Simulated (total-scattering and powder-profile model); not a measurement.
# Reading crystallite size from peak widths: FeC₅O₅

FeC₅O₅, monoclinic, space group C2/c (No. 15); a = 11.710 Å, b = 6.800 Å, c = 9.280 Å and β = 107.6°. The lines were simulated for Co Kα₁ and Kα₂ radiation with everything equal but the crystallites: large ones, ones of 20 nm and 12 nm, and ones with a microstrain of 0.2 %. The left panel shows the shape that the simulation gives one line, without its neighbours; the right one shows the widths of all lines. All widths are those of the Kα₁ line alone; the Kα₂ line beside it widens the peak that is measured.

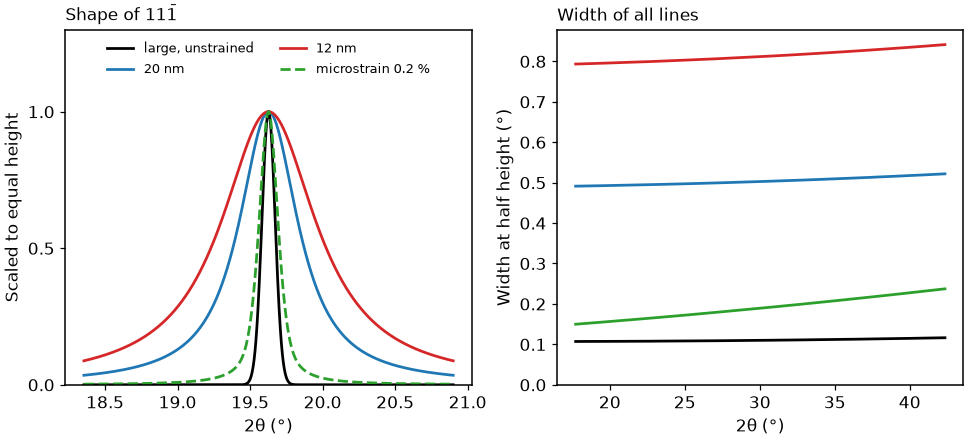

(111̄) at 19.6° is 0.107° wide for large, unstrained crystallites, which is the instrument's share, and 0.796° for crystallites of 12 nm. Scherrer's formula D = 0.9λ/(β cos θ), with the difference of 0.688° as β, gives 13.6 nm against the 12 nm put in; the two widths don't simply add, since the instrument's part is Gaussian and that of the size Lorentzian. Microstrain, a spread of the lattice constants, broadens lines by 4ε tan θ and so acts most at high angles (0.150° to 0.237° wide over this range at 0.2 %), while the size broadens them by 1/cos θ, nearly evenly at low angles. That difference tells the two apart.
